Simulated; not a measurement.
## Cs_B in BP (F-43m), charge +1

Aim: the structure, spin and electronic states of Cs_B in BP (F-43m) with charge +1. The model is a cell of 54 host atoms with 1 B taken out and 1 Cs put in.

Calculated with an electronic-structure code; plane-wave PAW DFT, r2SCAN; relaxation and single points of a defect supercell at fixed charge in a uniform background.

### 1. The starting structure

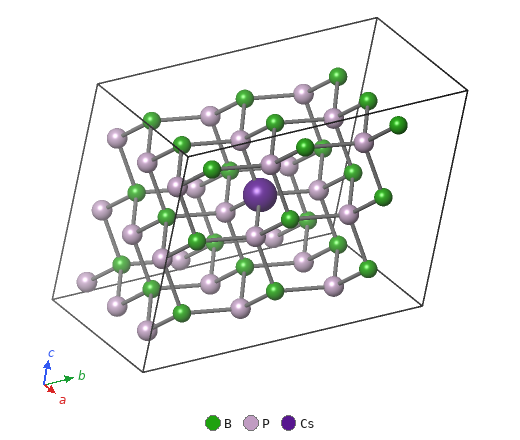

The starting structure, seen slightly off an axis (boron green, phosphorus pink, caesium purple).

The cell holds 54 atoms: 26 B, 27 P and 1 Cs. Cell: a = 9.623 Å, b = 9.623 Å, c = 9.623 Å, α = 60.0°, β = 60.0°, γ = 60.0°. It derives from BP (space group F-43m). Nearest the centre at fractional (0.667, 0.333, 0.667): Cs47 at 0.00 Å, P22 at 1.96 Å, P40 at 1.96 Å, P24 at 1.96 Å, P28 at 1.96 Å, B41 at 3.21 Å, B35 at 3.21 Å, B29 at 3.21 Å. The cell carries charge +1.

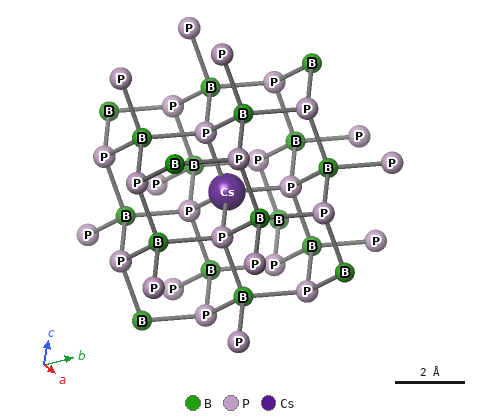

The atoms within 5 Å of the centre.

The host's dielectric constants go in as inputs: 9.31 for the electrons alone, 9.42 with the ions, computed on the host (DFPT, PBEsol, on the r2SCAN cell), and a cell off the functional's own equilibrium shifts the ionic part.

The cell's shortest repeat is 9.6 Å.

The run is spin-polarised, with the moment locked to 3 μB.

### 2. Relaxing the atoms, r2SCAN

Each atom starts 0.05 Å or so off its site in a random direction: a symmetric start keeps its symmetry, and would miss off-centre moves and Jahn–Teller distortions. Forces are taken on a 2×2×2 shifted mesh. The cell holds 1 electron fewer than the neutral one, with a uniform background that keeps it neutral on the whole. The moment is locked at 3 μB to get this spin state; other moments, where tried, are runs of their own.

qp1_M3.relax/input.yaml

```yaml
crystal:
  lattice:
    - [0.0, 6.80455623, 6.80455623]
    - [6.80455623, 0.0, 6.80455623]
    - [6.80455623, 6.80455623, 0.0]
  atoms:
    - { symbol: B, position: [0.0, 0.0, 0.0] }
    - { symbol: P, position: [0.25, 0.25, 0.25] }
    - { symbol: B, position: [0.0, 0.0, 0.33333333] }
    - { symbol: P, position: [0.25, 0.25, 0.58333333] }
    - { symbol: B, position: [0.0, 0.0, 0.66666667] }
    - { symbol: P, position: [0.25, 0.25, 0.91666667] }
    - { symbol: B, position: [0.0, 0.33333333, 0.0] }
    - { symbol: P, position: [0.25, 0.58333333, 0.25] }
    - { symbol: B, position: [0.0, 0.33333333, 0.33333333] }
    - { symbol: P, position: [0.25, 0.58333333, 0.58333333] }
    - { symbol: B, position: [0.0, 0.33333333, 0.66666667] }
    - { symbol: P, position: [0.25, 0.58333333, 0.91666667] }
    - { symbol: B, position: [0.0, 0.66666667, 0.0] }
    - { symbol: P, position: [0.25, 0.91666667, 0.25] }
    - { symbol: B, position: [0.0, 0.66666667, 0.33333333] }
    - { symbol: P, position: [0.25, 0.91666667, 0.58333333] }
    - { symbol: B, position: [0.0, 0.66666667, 0.66666667] }
    - { symbol: P, position: [0.25, 0.91666667, 0.91666667] }
    - { symbol: B, position: [0.33333333, 0.0, 0.0] }
    - { symbol: P, position: [0.58333333, 0.25, 0.25] }
    - { symbol: B, position: [0.33333333, 0.0, 0.33333333] }
    - { symbol: P, position: [0.58333333, 0.25, 0.58333333] }
    - { symbol: B, position: [0.33333333, 0.0, 0.66666667] }
    - { symbol: P, position: [0.58333333, 0.25, 0.91666667] }
    - { symbol: B, position: [0.33333333, 0.33333333, 0.0] }
    - { symbol: P, position: [0.58333333, 0.58333333, 0.25] }
    - { symbol: B, position: [0.33333333, 0.33333333, 0.33333333] }
    - { symbol: P, position: [0.58333333, 0.58333333, 0.58333333] }
    - { symbol: B, position: [0.33333333, 0.33333333, 0.66666667] }
    - { symbol: P, position: [0.58333333, 0.58333333, 0.91666667] }
    - { symbol: B, position: [0.33333333, 0.66666667, 0.0] }
    - { symbol: P, position: [0.58333333, 0.91666667, 0.25] }
    - { symbol: B, position: [0.33333333, 0.66666667, 0.33333333] }
    - { symbol: P, position: [0.58333333, 0.91666667, 0.58333333] }
    - { symbol: B, position: [0.33333333, 0.66666667, 0.66666667] }
    - { symbol: P, position: [0.58333333, 0.91666667, 0.91666667] }
    - { symbol: B, position: [0.66666667, 0.0, 0.0] }
    - { symbol: P, position: [0.91666667, 0.25, 0.25] }
    - { symbol: B, position: [0.66666667, 0.0, 0.33333333] }
    - { symbol: P, position: [0.91666667, 0.25, 0.58333333] }
    - { symbol: B, position: [0.66666667, 0.0, 0.66666667] }
    - { symbol: P, position: [0.91666667, 0.25, 0.91666667] }
    - { symbol: B, position: [0.66666667, 0.33333333, 0.0] }
    - { symbol: P, position: [0.91666667, 0.58333333, 0.25] }
    - { symbol: B, position: [0.66666667, 0.33333333, 0.33333333] }
    - { symbol: P, position: [0.91666667, 0.58333333, 0.58333333] }
    - { symbol: Cs, position: [0.66666667, 0.33333333, 0.66666667] }
    - { symbol: P, position: [0.91666667, 0.58333333, 0.91666667] }
    - { symbol: B, position: [0.66666667, 0.66666667, 0.0] }
    - { symbol: P, position: [0.91666667, 0.91666667, 0.25] }
    - { symbol: B, position: [0.66666667, 0.66666667, 0.33333333] }
    - { symbol: P, position: [0.91666667, 0.91666667, 0.58333333] }
    - { symbol: B, position: [0.66666667, 0.66666667, 0.66666667] }
    - { symbol: P, position: [0.91666667, 0.91666667, 0.91666667] }
  host:
    repeats: [3, 3, 3]
    atoms:
      - { symbol: B, position: [0.0, 0.0, 0.0] }
      - { symbol: P, position: [0.75, 0.75, 0.75] }
total_charge: 1
basis:
  ecutwfc: 500
  xc_grid: 2
hamiltonian:
  xc: r2scan
  pseudopotentials: { kind: paw, paw: { folder: soft_1 } }
kpoints:
  mp_grid: { grid: [2, 2, 2], shift: [0.5, 0.5, 0.5] }
magnetization:
  spin_polarized: true
  initial_magnetization: 3
  spin_locking: { lock_magnetization: hard }
scf:
  occupations: { method: fixed }
  max_iter: 80
output:
  forces: true
  charged_corrections:
    epsilon: 9.31
    static_epsilon: 9.42
    defect_position: [0.666667, 0.333333, 0.666667]
relax:
  f_tol: 0.02
  max_steps: 80
  random_displacement: { amplitude: 0.05, seed: 9078 }
checkpoint:
  write: "../qp1_M3.relax.run"
  compress: false
  write_wavefunctions: true
  write_every: 100000
```

Started as:

```
> dft run input.yaml --threads 4 --pin off --max-ram 7536MiB --backend cpu --events-out ev --progress --plain --runs-dir out
```

Numbers of over 12 decimals in the logs are rounded to 6 here.

Output:

```text
[... repeated set-up lines and file paths are left out, and long positions are rounded to six places ...]
Warning: This run holds its total moment fixed (magnetization.spin_locking.lock_magnetization: hard) and mixes its density by anderson or broyden (scf.mixing.algorithm, typed or taken by auto). [...]
Engine: dft, aarch64-unknown-linux-gnu
Pseudopotentials: kind: paw
Pseudopotential: B, paw, valence charge 3, recommended cutoff 500 eV (meta_gga), soft_1/B.paw
Pseudopotential: P, paw, valence charge 5, recommended cutoff 500 eV (meta_gga), soft_1/P.paw
Pseudopotential: Cs, paw, valence charge 9, recommended cutoff 500 eV (meta_gga), soft_1/Cs.paw
Functional definition: r2SCAN
  parameter k0 = 0.174
  parameter k1 = 0.065
  parameter a1 = 4.9479
  exchange = r2scan_x(k0 = k0, k1 = k1, a1 = a1)
  correlation = r2scan_c
Crystal: 54 atoms, lattice volume = 630.129 Å³
Basis set: ecut = 500 eV, 16049 PW (Γ), exchange–correlation on 144×144×144 points (8 copies of the dense FFT grid, shifted against one another)
Bands: 166, of which v1, the nominal top of the filled ones, is band 111 counted from 1 (110 counted from 0)
Symmetry: 1 space group operations
k-points: 4 of 8 (time reversal used)
Non-local potential: B, projectors of the file, l = 0: 2, l = 1: 2, l = 2: 1
Non-local potential: P, projectors of the file, l = 0: 2, l = 1: 2, l = 2: 1
Non-local potential: Cs, projectors of the file, l = 0: 3, l = 1: 2, l = 2: 2, l = 3: 2
PAW form: soft (Blöchl's): semilocal exchange-correlation on the pseudo side does not see the compensation charge
PAW frozen core: B, regenerated for the run's functional (the file was generated under x = pbe(κ = 0.804, μ = 0.219515), c = pbe(β = 0.066725))
PAW frozen core: P, regenerated for the run's functional (the file was generated under x = pbe(κ = 0.804, μ = 0.219515), c = pbe(β = 0.066725))
PAW frozen core: Cs, regenerated for the run's functional (the file was generated under x = pbe(κ = 0.804, μ = 0.219515), c = pbe(β = 0.066725))
PAW one-centre angular grid: B, 302 points (default); XC on 223 of its mesh's 2233 points in the sphere
PAW one-centre angular grid: P, 302 points (default); XC on 160 Gauss nodes
PAW one-centre angular grid: Cs, 302 points (default); XC on 160 Gauss nodes
Initial density: superposition of atomic densities (chi_scale 0.1, normalization cell, long waves kept (reshape's long-wave potential 0.05 eV rms))
Starting moments: Σ|m| = 3 μB on 54 of 54 sites
Initial wavefunctions: pseudopotential atomic-orbital guess
Functional: x = r2scan, c = r2scan; τ floored in thin density (d = 2e-4 eV/Å³)
SCF iter   1: F=—  HF=-30268.791562 eV  |F-HF|=—  |Δ(HF+E_count)|=         —  Δρ=4.38e-2 (↑4.38e-2 ↓4.15e-2)  dr2=6.54e1  dr2_τ=1.43e0  dr2_m=9.25e-2  M=3.000 μB ∫|m|=3.007 μB  β_m=1.20  ethr=3.10e-3  ⟨swp⟩=6.8  Hψ=5674  notcnv=0  defer=416
preconditioner: auto → Resta (q_TF=auto, 2.291 Å⁻¹)  ε∞=4.5  [insulator: Δε(μ)=0.157 eV  Ē_g=11.624 eV  n_scr=136 (ndim 8)  ℏωp=21.9 eV  f_vac=0.000  ε∞_Penn≈4.5]
spin=Collinear: Resta preconditioning applied to the charge; magnetization (m = ρ↑ − ρ↓) channel mixes plain (no charge-response kernel on spin).
SCF iter   2: F=—  HF=-30260.485879 eV  |F-HF|=—  |Δ(HF+E_count)|=    8.31e0  Δρ=2.97e-2 (↑2.95e-2 ↓2.97e-2)  dr2=2.45e1  dr2_τ=5.54e-2  dr2_m=2.04e-2  M=3.000 μB ∫|m|=3.091 μB  β_m=1.20  ethr=3.10e-3  ⟨swp⟩=3.6  Hψ=2258  notcnv=0  defer=428  κ⁻¹=1.0e0(r=1)
SCF iter   3: F=—  HF=-30257.081492 eV  |F-HF|=—  |Δ(HF+E_count)|=    3.40e0  Δρ=1.38e-2 (↑1.38e-2 ↓1.37e-2)  dr2=4.47e0  dr2_τ=1.65e-2  dr2_m=1.42e-2  M=3.000 μB ∫|m|=3.131 μB  β_m=1.20  ethr=3.10e-3  ⟨swp⟩=3.5  Hψ=1870  notcnv=0  defer=425  κ⁻¹=7.0e-2(r=2)
SCF iter   4: F=—  HF=-30256.754579 eV  |F-HF|=—  |Δ(HF+E_count)|=   3.27e-1  Δρ=5.30e-3 (↑5.20e-3 ↓5.30e-3)  dr2=7.72e-1  dr2_τ=2.39e-3  dr2_m=2.74e-3  M=3.000 μB ∫|m|=3.068 μB  β_m=1.20  ethr=2.02e-3  ⟨swp⟩=3.0  Hψ=2249  notcnv=0  defer=422  κ⁻¹=1.1e-2(r=3)
SCF iter   5: F=—  HF=-30256.723242 eV  |F-HF|=—  |Δ(HF+E_count)|=   3.13e-2  Δρ=2.13e-3 (↑2.06e-3 ↓2.13e-3)  dr2=1.20e-1  dr2_τ=4.34e-4  dr2_m=6.45e-4  M=3.000 μB ∫|m|=3.055 μB  β_m=1.20  ethr=3.49e-4  ⟨swp⟩=4.0  Hψ=1855  notcnv=0  defer=428  κ⁻¹=2.5e-3(r=4)
SCF iter   6: F=—  HF=-30256.731297 eV  |F-HF|=—  |Δ(HF+E_count)|=   8.05e-3  Δρ=8.75e-4 (↑8.46e-4 ↓8.75e-4)  dr2=1.82e-2  dr2_τ=1.91e-4  dr2_m=1.13e-4  M=3.000 μB ∫|m|=3.060 μB  β_m=1.20  ethr=5.42e-5  ⟨swp⟩=3.0  Hψ=1886  notcnv=0  defer=428  κ⁻¹=4.8e-4(r=5)
SCF iter   7: F=—  HF=-30256.734648 eV  |F-HF|=—  |Δ(HF+E_count)|=   3.35e-3  Δρ=4.43e-4 (↑4.43e-4 ↓4.41e-4)  dr2=2.49e-3  dr2_τ=6.73e-5  dr2_m=4.89e-5  M=3.000 μB ∫|m|=3.063 μB  β_m=1.20  ethr=8.23e-6  ⟨swp⟩=3.5  Hψ=1818  notcnv=0  defer=428  κ⁻¹=5.6e-5(r=6)
SCF iter   8: F=—  HF=-30256.735665 eV  |F-HF|=—  |Δ(HF+E_count)|=   1.02e-3  Δρ=2.50e-4 (↑2.47e-4 ↓2.50e-4)  dr2=7.80e-4  dr2_τ=2.11e-5  dr2_m=3.94e-6  M=3.000 μB ∫|m|=3.061 μB  β_m=1.20  ethr=1.13e-6  ⟨swp⟩=2.0  Hψ=2177  notcnv=0  defer=428  κ⁻¹=1.2e-5(r=7)
SCF iter   9: F=—  HF=-30256.736100 eV  |F-HF|=—  |Δ(HF+E_count)|=   4.36e-4  Δρ=7.23e-5 (↑7.04e-5 ↓7.23e-5)  dr2=6.87e-5  dr2_τ=9.36e-7  dr2_m=3.01e-6  M=3.000 μB ∫|m|=3.060 μB  β_m=1.20  ethr=3.53e-7  ⟨swp⟩=2.0  Hψ=1780  notcnv=0  defer=428  κ⁻¹=2.2e-6(r=8)
SCF iter  10: F=—  HF=-30256.736155 eV  |F-HF|=—  |Δ(HF+E_count)|=   5.48e-5  Δρ=2.40e-5 (↑2.40e-5 ↓2.34e-5)  dr2=1.04e-5  dr2_τ=1.10e-7  dr2_m=2.30e-7  M=3.000 μB ∫|m|=3.061 μB  β_m=1.20  ethr=3.11e-8  ⟨swp⟩=2.9  Hψ=1825  notcnv=0  defer=428  κ⁻¹=7.5e-7(r=8)
SCF iter  11: F=-30256.736155 eV  HF=-30256.736156 eV  |F-HF|=9.85e-7  |Δ(HF+E_count)|=   1.03e-6  Δρ=1.08e-5 (↑9.94e-6 ↓1.08e-5)  dr2=1.86e-6  dr2_τ=5.13e-8  dr2_m=4.68e-8  M=3.000 μB ∫|m|=3.061 μB  ethr=4.52e-9  ⟨swp⟩=5.0  Hψ=3808  notcnv=0
SCF 1 converged in 11 iterations: F = -30256.736155 eV  dr2 = 1.86e-6
  greatest PAW one-centre occupation: 0.918 electrons in one spin orbital (limit 2), on the Cs atom at site 46 (counted from 0), in its partial waves of l = 0
relax step   1: F+E_penalty+E_count = -30256.73615518 eV  Δ(F+E_penalty+E_count) = +0.000e0 eV  max|allowed force component| = 1.260e1 eV/Å  Δτ_max = 0.0000 Å  (11 SCF iters, dr2 threshold 1.00e-5 eV, accepted)
[... the SCF cycles and remarks between the steps are left out from here to the last step ...]
relax step   2: F+E_penalty+E_count = -30267.76407756 eV  Δ(F+E_penalty+E_count) = -1.103e1 eV  max|allowed force component| = 6.742e0 eV/Å  Δτ_max = 0.1995 Å  (8 SCF iters, dr2 threshold 1.00e-4 eV, accepted)
[...]
SCF iter   3: F=—  HF=-30278.404045 eV  |F-HF|=—  |Δ(HF+E_count)|=   3.32e-5  Δρ=4.54e-5 (↑4.48e-5 ↓4.54e-5)  dr2=4.01e-5  dr2_τ=1.28e-7  dr2_m=1.73e-7  M=3.000 μB ∫|m|=3.156 μB  β_m=1.20  ethr=1.12e-7  ⟨swp⟩=2.1  Hψ=1600  notcnv=0  defer=425  κ⁻¹=1.6e-1(r=2)
SCF iter   4: F=—  HF=-30278.403842 eV  |F-HF|=—  |Δ(HF+E_count)|=   2.04e-4  Δρ=2.48e-5 (↑2.41e-5 ↓2.48e-5)  dr2=1.08e-5  dr2_τ=2.77e-8  dr2_m=6.13e-8  M=3.000 μB ∫|m|=3.156 μB  β_m=1.20  ethr=1.81e-8  ⟨swp⟩=2.4  Hψ=1700  notcnv=0  defer=423  κ⁻¹=8.9e-3(r=3)
SCF iter   5: F=—  HF=-30278.403843 eV  |F-HF|=—  |Δ(HF+E_count)|=   1.71e-6  Δρ=6.94e-6 (↑6.94e-6 ↓6.29e-6)  dr2=7.67e-7  dr2_τ=8.67e-9  dr2_m=4.76e-8  M=3.000 μB ∫|m|=3.156 μB  β_m=1.20  ethr=4.91e-9  ⟨swp⟩=2.5  Hψ=1811  notcnv=0  defer=423  κ⁻¹=1.9e-3(r=4)
SCF iter   6: F=—  HF=-30278.403844 eV  |F-HF|=—  |Δ(HF+E_count)|=   3.66e-7  Δρ=3.28e-6 (↑3.28e-6 ↓3.23e-6)  dr2=2.44e-7  dr2_τ=1.60e-9  dr2_m=7.01e-9  M=3.000 μB ∫|m|=3.156 μB  β_m=1.20  ethr=3.47e-10  ⟨swp⟩=2.5  Hψ=1833  notcnv=0  defer=423  κ⁻¹=4.4e-4(r=5)
SCF iter   7: F=—  HF=-30278.403844 eV  |F-HF|=—  |Δ(HF+E_count)|=   7.22e-8  Δρ=1.66e-6 (↑1.57e-6 ↓1.66e-6)  dr2=5.23e-8  dr2_τ=4.08e-10  dr2_m=1.30e-9  M=3.000 μB ∫|m|=3.156 μB  β_m=1.20  ethr=4.52e-11  ⟨swp⟩=5.2  Hψ=3935  notcnv=0  κ⁻¹=9.2e-5(r=6)
SCF iter   8: F=-30278.403844 eV  HF=-30278.403844 eV  |F-HF|=3.74e-9  |Δ(HF+E_count)|=   2.70e-8  Δρ=7.40e-7 (↑7.22e-7 ↓7.40e-7)  dr2=7.83e-9  dr2_τ=9.47e-11  dr2_m=5.06e-10  M=3.000 μB ∫|m|=3.156 μB  ethr=2.37e-11  ⟨swp⟩=4.1  Hψ=3155  notcnv=0
SCF 9 converged in 8 iterations: F = -30278.403844 eV  dr2 = 7.83e-9
relax step   9: F+E_penalty+E_count = -30278.40384374 eV  Δ(F+E_penalty+E_count) = -2.840e-4 eV  max|allowed force component| = 1.255e-2 eV/Å  Δτ_max = 0.0090 Å  (8 SCF iters, accepted)
NSCF: frozen V_eff on 4 k-points
the band table was solved once a step of the walk had ended and its energy, with any forces and stress, was formed, with the checks that follow a solve (8042 applications of the Hamiltonian). They found nothing against the state; [...]
iter 1 solved again at ethr=3.56e-12 eV; its pass at ethr=3.10e-3 eV (dr2=7.87e-9 eV) is discarded
SCF iter   1: F=—  HF=-30278.403844 eV  |F-HF|=—  |Δ(HF+E_count)|=         —  Δρ=7.40e-7 (↑7.22e-7 ↓7.40e-7)  dr2=7.87e-9  dr2_τ=9.48e-11  dr2_m=5.09e-10  M=3.000 μB ∫|m|=3.156 μB  β_m=1.20  ethr=3.56e-12  ⟨swp⟩=1.0  Hψ=3688  notcnv=0
SCF iter   2: F=-30278.403844 eV  HF=-30278.403844 eV  |F-HF|=1.76e-9  |Δ(HF+E_count)|=   3.61e-9  Δρ=5.20e-7 (↑5.08e-7 ↓5.20e-7)  dr2=4.44e-9  dr2_τ=3.56e-11  dr2_m=5.64e-11  M=3.000 μB ∫|m|=3.156 μB  ethr=3.56e-12  ⟨swp⟩=3.4  Hψ=2717  notcnv=0
SCF 10 converged in 2 iterations: F = -30278.403844 eV  dr2 = 4.44e-9
NSCF: frozen V_eff on 4 k-points
the band table was solved once a step of the walk had ended and its energy, with any forces and stress, was formed, with the checks that follow a solve (4909 applications of the Hamiltonian). They found nothing against the state; [...]
SCF converged after 2 iterations
Stability not checked: this state was not tested for a lower state beside it, because the mixer in use, unlike msr1, does not test its closes by its own steps (another_mixer; see scf.mixing.algorithm and scf.lower_state_search)
Magnetization: 3.0000 μB (112.0000 up, 109.0000 down)
Absolute magnetization: 3.1586 μB (∫|ρ↑−ρ↓|, with the PAW one-centre terms)
Spin contamination: 0.0222 ħ² per cell (⟨S²⟩ above its minimum at these occupations)
Per-site moments (μB) at R_I (Å): [(0.00212832, 0.807224), (0.018730, 0.804755), (0.00266731, 0.807377), [... 51 left out ...]
Free energy (F): -30278.403844 eV
Harris-Foulkes:  -30278.403844 eV  (|F-HF|=1.76e-9)
Internal energy: -30278.403844 eV  (E = F + TS)
E sigma→0 (E₀):  -30278.403844 eV
Fermi energy:    10.362102 (↑ 10.362102, ↓ 9.762737) eV
--- Per-component energies (eV) ---
  E_band       = 590.479182
  E_kinetic    = 3382.330350
  E_local      = -1649.304077  (includes V_loc(G=0)·N_el)
  E_nonlocal   = 1065.407975
  E_hartree    = 495.886994
  E_xc         = -2882.058315
  E_vxc        = -3059.477292  (∫ρ·V_xc dr)
  E_paw        = -22439.421879  (= ΣΔE_a)
  E_vpaw       = -279.018752  (= ΣTr[D̂ρ^β])
  E_aug_tail   = 0.000001  (compensation charges beyond the density's cutoff)
  E_vtau       = 138.766955  (kinetic-family band-sum trace: ∫τ·v_τ [+ j·A + Jᵃ·Aᵃ] dr)
  E_ewald      = -8248.362534
  E_core_change = -2.882358  (= ΣΔE_core)
  E_smearing   = -0.000000  (= −TS)
  E_closure    = -0.000000  (closes the sum)
  E_deformation_potential = 17.020575  (in the stress; not in F)
  Σ components = -30278.403844   (vs F -30278.403844, Δ=0.00e0)
--- Forces (eV/Å), atoms counted from 1 ---
  atom   1  B     -0.00201191     0.00067497     0.00038052
  atom   2  P      0.00183093     0.00300427     0.00011767
  [... 19 atoms left out ...]
  atom  22  P      0.00757498     0.00032397     0.00325898
  [... 1 atom left out ...]
  atom  24  P      0.00376671     0.00028500    -0.00688913
  atom  25  B     -0.00127326     0.00293010     0.00371804
  [... 2 atoms left out ...]
  atom  28  P     -0.00735630     0.00038829    -0.00557799
  atom  29  B     -0.00258007    -0.00060889     0.00249127
  [... 5 atoms left out ...]
  atom  35  B     -0.00133087     0.00219253    -0.00228966
  [... 4 atoms left out ...]
  atom  40  P     -0.00090657    -0.00196537     0.00050617
  atom  41  B     -0.00462793    -0.00480875     0.00065648
  [... 3 atoms left out ...]
  atom  45  B     -0.00136620    -0.00178113    -0.00545847
  [... 1 atom left out ...]
  atom  47  Cs     0.00028475    -0.01250613     0.00083401
  [... 7 atoms left out ...]
  max |Σ_I F_I| component: 2.99e-3 eV/Å
--- Charged-cell corrections in eV (Makov–Payne, q = +1.000 e, ε = 9.420) ---
  F (periodic)     = -30278.403844  (uncorrected; the corrections below are reported, never added to it)
  E_corr1          = +0.257494  (monopole, q²α_M/2εL)
  F Makov-Payne    = -30278.146350  (F + E_corr1; no measured alignment; for a localised charge, not one spread in a band: unchecked)
  no potential alignment in this run, which stands beside a crystal: run the host's input off dft write-host-input, and read the two finished runs by dft place-levels (neither reads a slab, a wire or a sheet, whose cell leaves a vacuum)
--- Band table (eV; the first three rows and the last of 8) ---
  k-point 0 ↑: bands = ["-12.5804", "-6.7072", "-5.7681", "-5.3742", [... 158 left out ...] "16.5775", "16.8261", "16.8265", "16.9143"]
  k-point 1 ↑: bands = ["-12.5802", "-6.5098", "-5.9933", "-5.6737", [... 158 left out ...] "16.0617", "16.1740", "16.2280", "16.2596"]
  [... further k-points left out ...]
--- Relaxed structure (9 steps of the walk, 9 accepted, 0 SCFs on fresh bases) ---
  F+E_penalty+E_count = -30278.40384374 eV   max|allowed force component| = 1.255e-2 eV/Å
  atoms:
    - { symbol: B, position: [0.000972, -0.000787, 0.000263] }
    - { symbol: P, position: [0.250411, 0.249926, 0.249666] }
    [... 19 atoms left out ...]
    - { symbol: P, position: [0.553966, 0.219656, 0.553213] }
    [... 1 atom left out ...]
    - { symbol: P, position: [0.551863, 0.217616, 1.011437] }
    - { symbol: B, position: [0.327905, 0.335158, 0.001432] }
    [... 2 atoms left out ...]
    - { symbol: P, position: [0.551876, 0.677988, 0.551104] }
    - { symbol: B, position: [0.328526, 0.335088, 0.668631] }
    [... 5 atoms left out ...]
    - { symbol: B, position: [0.327961, 0.667927, 0.668654] }
    [... 4 atoms left out ...]
    - { symbol: P, position: [1.012279, 0.217577, 0.551117] }
    - { symbol: B, position: [0.669357, -0.005744, 0.668655] }
    [... 3 atoms left out ...]
    - { symbol: B, position: [0.669376, 0.335106, 0.327796] }
    [... 1 atom left out ...]
    - { symbol: Cs, position: [0.669099, 0.334660, 0.668279] }
    [... 7 atoms left out ...]
```

Elapsed: 7.7 min, on 4 threads of Arm Neoverse V2, shared host; peak memory 3.6 GiB.

[end of part 1 of 2]

[Logs are printed without paths, hosts, clocks, repeated set-up lines and the standing remarks that a program may print on its own settings, such as how far it seeks lower states.]

[Hosts, paths, dates, database ids (printed as entryN), source tags and the programs' standing remarks are cut or masked in the printed files.]

[A defect's name tells the site on which it was built; relaxed atoms can leave that site.]

[For some hosts the program warned that the k-mesh of the response run may be too coarse for force constants and the static dielectric constant; such warnings are not shown here.]
